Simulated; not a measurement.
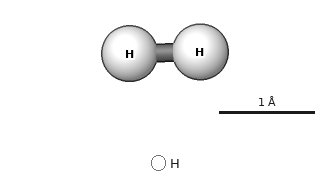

Figure 1. The structure as given in the input (ball-and-stick view, seen at a tilt). Bond lengths as drawn: H–H 0.75 Å.

Run report: H2, geometry relaxation

System: H2.
Method: RKS PBE0-D4/def2-TZVP.

**Input file**
```yaml
crystal:
  periodic: [false, false, false]
  atoms:
    - {symbol: H, position_ang: [1.572488, 1.739635, 1.046742]}
    - {symbol: H, position_ang: [1.769871, 1.816404, 1.762652]}
basis:
  gaussian: {orbitals: def2-TZVP}
hamiltonian: {xc: pbe0, dispersion: d4}
relax: {f_tol: 0.005, max_steps: 200}
```

Run on 4 threads of Arm Neoverse V1, 23 GiB of memory available, shared host.

Launched with:
```bash
dft run in.yaml --threads 4 --pin off --events-out ev --progress --plain --max-ram 9574MiB
```

**The program's output**
```
Functional definition: PBE0
  name "PBE0"
  cite "Adamo & Barone, J. Chem. Phys. 110, 6158 (1999) doi:10.1063/1.478522"
  cite "Perdew, Burke & Ernzerhof, Phys. Rev. Lett. 77, 3865 (1996) doi:10.1103/PhysRevLett.77.3865"
  parent pbe
  parameter a = 0.25
  parameter kappa = 0.804
  parameter beta = 0.06672455060314922
  exchange = (1 - a)*pbe_x(kappa = kappa, mu = beta*pi^2/3) + a*exact_x
  correlation = pbe_c(beta = beta)
88 factors; their error is unknown
mean field evaluation 1: about -31.7044 eV, gradient 5.1e0 eV
mean field evaluation 2: about -31.7888 eV, gradient 7.4e-1 eV
mean field evaluation 4: about -31.7886 eV, gradient 6.0e-2 eV
mean field evaluation 8: about -31.7886 eV, gradient 1.7e-5 eV
mean field -31.78864875 eV, -1.1682112943 hartree, gradient 1.7e-5 eV, S^2 0.000000; 0 other end points of the search recorded, 0 dependent functions left out
the calculation of the forces begins
reference -31.78866461 eV, -1.1682118773 hartree; 1, 1 occupied and 11, 11 virtual orbitals, 88 factors
relax step   1: F+E_penalty+E_count = -31.79025544 eV  Δ(F+E_penalty+E_count) = +0.000e0 eV  max|allowed force component| = 1.600e-2 eV/Å  Δτ_max = 0.0000 Å  (15 SCF iters, accepted)
these checks for a lower state are left out or cut short: starts, cluster_reference, orbital_swaps, neighbouring_geometries, increment
88 factors; their error is unknown
mean field -31.78865275 eV, -1.1682114415 hartree, gradient 1.9e-5 eV, S^2 0.000000; 0 other end points of the search recorded, 0 dependent functions left out
the calculation of the forces begins
reference -31.78866862 eV, -1.1682120245 hartree; 1, 1 occupied and 11, 11 virtual orbitals, 88 factors
relax step   2: F+E_penalty+E_count = -31.79025930 eV  Δ(F+E_penalty+E_count) = -3.857e-6 eV  max|allowed force component| = 4.115e-4 eV/Å  Δτ_max = 0.0002 Å  (11 SCF iters, accepted)
88 factors; their error is unknown
mean field evaluation 16: about -31.7887 eV, gradient 1.9e-5 eV
mean field -31.78865275 eV, -1.1682114415 hartree, gradient 1.9e-5 eV, S^2 0.000000; 1 other end points of the search recorded, 0 dependent functions left out
the calculation of the forces begins
reference -31.78866862 eV, -1.1682120245 hartree; 1, 1 occupied and 11, 11 virtual orbitals, 88 factors
Total energy: -31.79027516 eV, -1.1682710638 hartree
Atom 0 at     1.572548     1.739658     1.046958 Å, force     0.000113     0.000044     0.000411 eV/Å
Atom 1 at     1.769811     1.816381     1.762436 Å, force    -0.000113    -0.000044    -0.000411 eV/Å
Dipole moment:    -0.000000     0.000000    -0.000000 e Å
```

**Trajectory as extended XYZ (Å, eV, eV/Å), 2 frames, from step=1 to step=2**
```
2
Properties=species:S:1:pos:R:3:forces:R:3 step=1 energy=-31.79025
H     1.5725    1.7396    1.0467    0.0044   0.0017   0.0160
H     1.7699    1.8164    1.7627   -0.0044  -0.0017  -0.0160
2
Properties=species:S:1:pos:R:3:forces:R:3 step=2 energy=-31.79026
H     1.5725    1.7397    1.0470    0.0001   0.0000   0.0004
H     1.7698    1.8164    1.7624   -0.0001   0.0000  -0.0004
```

**Key numbers**

```csv
quantity,value
outcome,converged
total energy,−31.7903 eV
mean-field energy,−31.7887 eV
dispersion energy,−0.0016 eV
SCF solution under orbital rotations,stable
largest force (length of the vector) at the end,under 0.001 eV/Å
dipole moment,0.00 D
peak memory,0.56 GiB
```

Cost: the PBE0-D4/def2-TZVP relaxation behind this (2 atoms in its input) needed 0.15 s on 4 threads of Arm Neoverse V1. The machine was shared, so the time is rough. The program was a development build.
